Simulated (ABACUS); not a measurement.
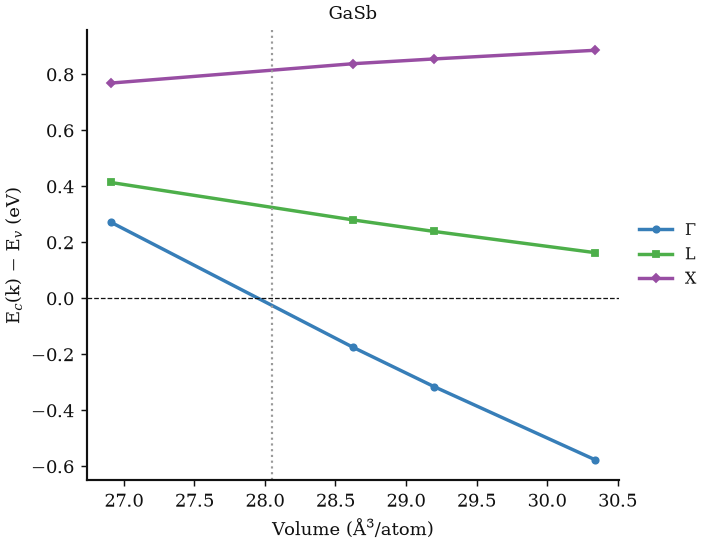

Lowest conduction level at each named k point, counted from the valence-band top at Γ. A negative value at Γ means that the s-like level, then filled, lies under the p-like triplet: the bands are inverted and there is no gap. One run is left out (dotted line).

System: zincblende GaSb, space group F-43m, 2 atoms in the primitive cell. The cell is scaled uniformly. Level of theory: LDA, PseudoDojo NC SR 0.4.1 LDA stringent, no spin polarisation, no spin-orbit coupling, 6×6×6 k mesh, 1551 eV cutoff, Fermi-Dirac smearing of 0.05 eV; code ABACUS 3.10.1.

| volume | Γ (eV) | L (eV) | X (eV) | pressure (GPa) |
| --- | --- | --- | --- | --- |
| 26.91 Å³/atom | 0.27 | 0.41 | 0.77 | 1.7 |
| 28.62 Å³/atom | −0.17 | 0.28 | 0.84 | −1.5 |
| 29.20 Å³/atom | −0.31 | 0.24 | 0.85 | −2.4 |
| 30.34 Å³/atom | −0.58 | 0.16 | 0.89 | −4.0 |

### What does the missing run, at 28.05 Å³/atom, give?

Fits through the other points against the logarithm of the volume give −0.03 eV at Γ, 0.32 eV at L and 0.81 eV at X (straight lines). The run itself gives −0.03, 0.32 and 0.82 eV, within 0.01 eV of the estimates.

Spin-orbit coupling is left out, which matters for Sb. LDA, GGA and most meta-GGA functionals understate gaps. Measured GaSb has a positive gap at its own volume; this functional understates it.

Wall-clock times with 2 atoms in the input: LDA equation of state (4 runs), 13 to 14 s each; LDA band structure, 17 s. They ran on 4 MPI ranks of Intel Xeon 6975P-C (Granite Rapids). Each time covers all that its run computed. The hosts were shared with other jobs.
